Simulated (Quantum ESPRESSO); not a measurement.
# Infrared spectrum of cubic BN from first principles

BN in the cubic space group F4̄3m, with a = 3.623 Å. The modes were computed with PBE in Quantum ESPRESSO (a plane-wave cutoff of 1252 eV and 12 × 12 × 12 k-points), at the computed lattice constants. Each line is drawn with a width of 6 cm⁻¹, chosen for the plot; the lines are those of transverse modes, and the longitudinal ones of polar modes lie higher.

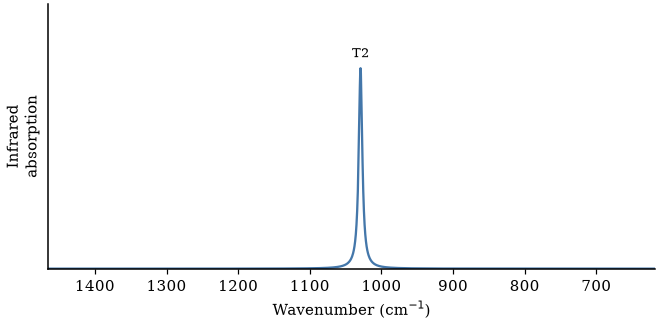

With two atoms in the primitive cell there are 3 optical modes. The two transverse ones lie at 1029.2 cm⁻¹; the longitudinal one is lifted by its electric field.

Measured cost of this study's runs, whether or not they are used above (PBE, BN, 2 atoms, k-mesh 12×12×12, cutoff 92 Ry), on shared hosts:

| program | run | hardware | wall time |
| --- | --- | --- | --- |
| Quantum ESPRESSO's pw.x | SCF | 4 MPI ranks of Arm Neoverse V1 | 3.8 s |
| Quantum ESPRESSO's ph.x | phonons by linear response | 4 MPI ranks of Arm Neoverse V1 | 34 s |
| Quantum ESPRESSO's dynmat.x | zone-centre modes, IR and Raman | 1 thread of Arm Neoverse V1 | 0.45 s |

Each time is that of one step. Some steps read the files of earlier runs, which need not all be listed here.

[This study's Quantum ESPRESSO runs used version 7.5.]
